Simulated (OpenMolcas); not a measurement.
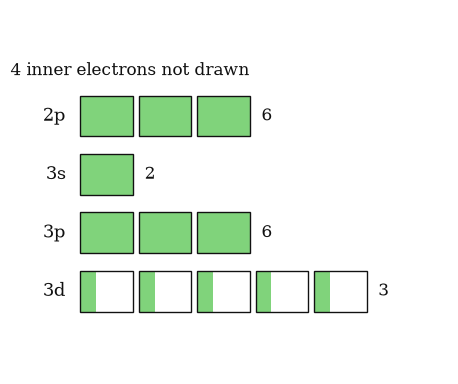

The outer shells of the leading configuration of the lowest level: a box for each of the 2l + 1 orbitals, shaded by the share of the shell that is filled, with the electron count at the right.

# V²⁺: multiconfigurational calculation

- system: V²⁺, among 3 point charges of −1.2 e at 1.83 Å, trigonal planar (D3h), whose field is part of the energies.
- method: state-averaged SS-CASPT2, IPEA shift 0.25, imaginary shift 0.1 hartree, closed shells 3s 3p correlated, active space 3 electrons in the shell 3d, basis ANO-RCC-VDZP, DKH2 scalar Hamiltonian, spin-orbit coupling by RASSI with atomic mean-field integrals (OpenMolcas)

## Input
```
&GATEWAY
Coord
1

V 0.0 0.0 0.0
Basis=ANO-RCC-VDZP
Group=NoSym
NoMove
AngMom=0.0 0.0 0.0
AMFI
XField
3 Angstrom 0
1.830000 0.000000 0.000000 -1.200000
-0.915000 1.584826 0.000000 -1.200000
-0.915000 -1.584826 0.000000 -1.200000
&SEWARD
&RASSCF
FileOrb=start.orb
Symmetry=1
Spin=4
nActEl=3 0 0
Inactive=9
Ras2=5
CIRoot=10 10 1
SDav=10
CIMx=300
Iter=120 100
PrWF=0.3
OrbListing=Nothing
MaxOrb=0
>>> COPY $Project.JobIph JOB001
&RASSCF
FileOrb=start.orb
Symmetry=1
Spin=2
nActEl=3 0 0
Inactive=9
Ras2=5
CIRoot=40 40 1
SDav=40
CIMx=300
Iter=120 100
PrWF=0.3
OrbListing=Nothing
MaxOrb=0
>>> COPY $Project.JobIph JOB002
&RASSI
NrOfJobIphs=2 10 40
1 2 3 4 5 6 7 8 9 10
1 2 3 4 5 6 7 8 9 10 11 12 13 14 15 16 17 18 19 20 21 22 23 24 25 26 27
28 29 30 31 32 33 34 35 36 37 38 39 40
IphNames
JOB001
JOB002
EJob
SpinOrbit
DIPRint=1.0
SOCoupling=1000.0
Subsets=2
Property=9
'ANGMOM' 1 'ANGMOM' 2 'ANGMOM' 3 'MLTPL  1' 1 'MLTPL  1' 2 'MLTPL  1' 3
'AMFI' 1 'AMFI' 2 'AMFI' 3
SOProperty=3
'ANGMOM' 1 'ANGMOM' 2 'ANGMOM' 3
>>> COPY JOB001 $Project.JobIph
&CASPT2
Multistate=10 1 2 3 4 5 6 7 8 9 10
NoMult
Frozen=5
IPEA=0.25
Imaginary=0.1
MaxIter=60
WThr=0.0 0.3 0.05
PrWF=0.5
NoMix
>>> COPY JOB002 $Project.JobIph
&CASPT2
Multistate=40 1 2 3 4 5 6 7 8 9 10 11 12 13 14 15 16 17 18 19 20 21 22
23 24 25 26 27 28 29 30 31 32 33 34 35 36 37 38 39 40
NoMult
Frozen=5
IPEA=0.25
Imaginary=0.1
MaxIter=60
WThr=0.0 0.3 0.05
PrWF=0.5
NoMix
```

The file start.orb holds starting orbitals from an earlier step. A driver script formed the levels outside the program, from RASSI's spin-orbit matrix and the CASPT2 energies (for multi-state variants, the effective Hamiltonian), averaged over the components of each term or state. The log and the time are those of the CASPT2 step.

Hardware: 1 thread of Arm Neoverse V2, 128 GiB of memory available, shared host.

Run as:
```bash
OMP_NUM_THREADS=1 MOLCAS_MEM=1689 MOLCAS_PROJECT=a pymolcas a.inp > a.log  # once for each step of the input, in one work folder
```

## Output (extracts)
```
--- CASPT2 ---
Orbital specifications:
      -----------------------

      Symmetry species                           1
                                                 a
      Frozen orbitals                            5
      Inactive orbitals                          4
      Active orbitals                            5
      Secondary orbitals                        20
      Deleted orbitals                           0
      Number of basis functions                 34
Type of calculation                        SS-CASPT2
      Fock operator                              state-specific
      IPEA shift                                 0.25
      Real shift                                 0.00
      Imaginary shift                            0.10
      The input orbitals will be transformed to quasi-canonical
Reference energy:        -949.5346002177
      E2 (Non-variational):      -0.2514822976
      Shift correction:          -0.0002129694
      E2 (Variational):          -0.2516952670
      Total energy:            -949.7862954847
      Residual norm:              0.0000002369
      Reference weight:           0.94592
      Contributions to the CASPT2 correlation energy
      Active & Virtual Only:         -0.0237985238
      One Inactive Excited:          -0.1033404581
      Two Inactive Excited:          -0.1243433156
Reference energy:        -949.5336987094
      E2 (Non-variational):      -0.2492140385
      Shift correction:          -0.0007180047
      E2 (Variational):          -0.2499320433
      Total energy:            -949.7836307526
      Residual norm:              0.0000001958
      Reference weight:           0.93792
      Contributions to the CASPT2 correlation energy
      Active & Virtual Only:         -0.0231827607
      One Inactive Excited:          -0.1033458686
      Two Inactive Excited:          -0.1226854093
::    CASPT2 Root  1     Total energy:   -949.78629548
::    CASPT2 Root  2     Total energy:   -949.78363075
::    CASPT2 Root  3     Total energy:   -949.78370156
::    CASPT2 Root  4     Total energy:   -949.75933059
::    CASPT2 Root  5     Total energy:   -949.75827513
::    CASPT2 Root  6     Total energy:   -949.77006215
::    CASPT2 Root  7     Total energy:   -949.77005363
::    CASPT2 Root  8     Total energy:   -949.71795444
::    CASPT2 Root  9     Total energy:   -949.67968109
::    CASPT2 Root 10     Total energy:   -949.67968153
--- CASPT2 ---
Orbital specifications:
      -----------------------

      Symmetry species                           1
                                                 a
      Frozen orbitals                            5
      Inactive orbitals                          4
      Active orbitals                            5
      Secondary orbitals                        20
      Deleted orbitals                           0
      Number of basis functions                 34
Type of calculation                        SS-CASPT2
      Fock operator                              state-specific
      IPEA shift                                 0.25
      Real shift                                 0.00
      Imaginary shift                            0.10
      The input orbitals will be transformed to quasi-canonical
Reference energy:        -949.4752314867
      E2 (Non-variational):      -0.2590196836
      Shift correction:          -0.0002860932
      E2 (Variational):          -0.2593057768
      Total energy:            -949.7345372635
      Residual norm:              0.0000001192
      Reference weight:           0.93943
      Contributions to the CASPT2 correlation energy
      Active & Virtual Only:         -0.0289531797
      One Inactive Excited:          -0.1087912719
      Two Inactive Excited:          -0.1212752319
Reference energy:        -949.4738509027
      E2 (Non-variational):      -0.2631701107
      Shift correction:          -0.0006433252
      E2 (Variational):          -0.2638134359
      Total energy:            -949.7376643386
      Residual norm:              0.0000001130
      Reference weight:           0.93265
      Contributions to the CASPT2 correlation energy
      Active & Virtual Only:         -0.0330914445
      One Inactive Excited:          -0.1057491695
      Two Inactive Excited:          -0.1243294968
::    CASPT2 Root  1     Total energy:   -949.73453726
::    CASPT2 Root  2     Total energy:   -949.73766434
::    CASPT2 Root  3     Total energy:   -949.73766464
::    CASPT2 Root  4     Total energy:   -949.73521105
::    CASPT2 Root  5     Total energy:   -949.73584236
::    CASPT2 Root  6     Total energy:   -949.73044242
::    CASPT2 Root  7     Total energy:   -949.71535001
::    CASPT2 Root  8     Total energy:   -949.71534978
::    CASPT2 Root  9     Total energy:   -949.72741276
::    CASPT2 Root 10     Total energy:   -949.72718507
::    CASPT2 Root 11     Total energy:   -949.72397686
::    CASPT2 Root 12     Total energy:   -949.72421701
::    CASPT2 Root 13     Total energy:   -949.72354417
::    CASPT2 Root 14     Total energy:   -949.72354932
::    CASPT2 Root 15     Total energy:   -949.70351129
::    CASPT2 Root 16     Total energy:   -949.70352966
::    CASPT2 Root 17     Total energy:   -949.69799543
::    CASPT2 Root 18     Total energy:   -949.69806841
::    CASPT2 Root 19     Total energy:   -949.69485894
::    CASPT2 Root 20     Total energy:   -949.69550539
::    CASPT2 Root 21     Total energy:   -949.68882821
::    CASPT2 Root 22     Total energy:   -949.69356736
::    CASPT2 Root 23     Total energy:   -949.69356757
::    CASPT2 Root 24     Total energy:   -949.68051853
::    CASPT2 Root 25     Total energy:   -949.66469190
::    CASPT2 Root 26     Total energy:   -949.66480764
::    CASPT2 Root 27     Total energy:   -949.64228004
::    CASPT2 Root 28     Total energy:   -949.64228382
::    CASPT2 Root 29     Total energy:   -949.63603269
::    CASPT2 Root 30     Total energy:   -949.63880813
```

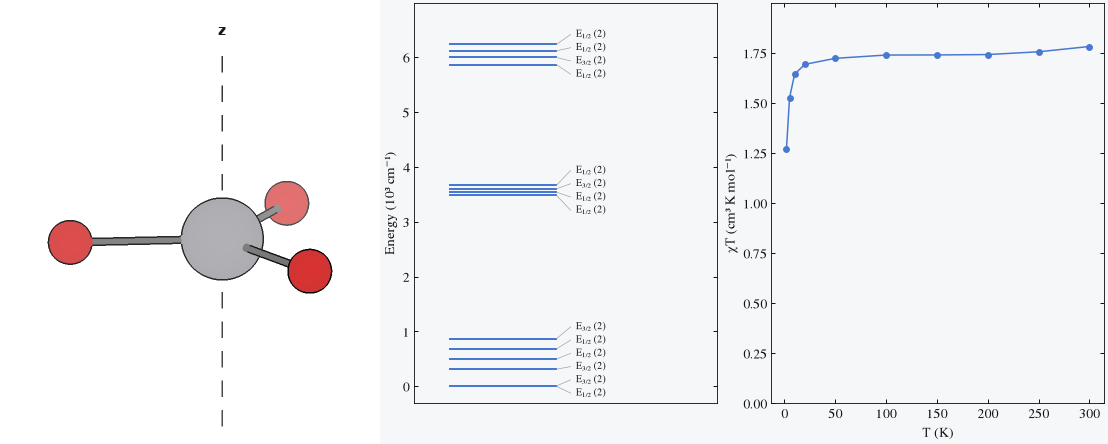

V²⁺ (3d³) among 3 point charges of −1.2 e at 1.83 Å, arranged as: trigonal planar (D3h), with its levels and susceptibility. Labels give the representation in O, Td, D4 or D3 as the site allows (double group for half-integer spin) where it could be assigned and, in brackets, the degeneracy; spin-free states, where drawn, share the zero of the spin-orbit levels. Powder susceptibility by Van Vleck's formula. The ground level is E₁/₂, a Kramers doublet, 100 % from states of spin multiplicity 4. Its principal g values are 2.00, 3.73 and 3.73, easy-plane. The next level lies at 6.5 cm⁻¹ (E₃/₂). χT is 1.27 cm³ K mol⁻¹ at 2 K and 1.78 at 300 K, an effective moment of 3.78 μB.

## Summary

```
                                 quantity                                                     value
                                  outcome  converged; degenerate states are split by up to 232 cm⁻¹
      energy of the lowest spin-free term                                        −949.78630 hartree
    energy of the lowest spin-orbit level                                        −949.78638 hartree
                CASPT2 correlation energy                                           −0.2517 hartree
largest spread among components of a term                                                231.6 cm⁻¹
                  lowest reference weight                                                     0.917
                                wall time                                                     4.5 s
```

## Notes

The components of ⁴E, which symmetry makes degenerate, are split by 232 cm⁻¹ in CASPT2, and those of 3 more by over 50 cm⁻¹. This is an artefact; the levels of such states rest on averages and are uncertain by about as much. To bear in mind: point charges lack covalency, field too small at true ligand charges.
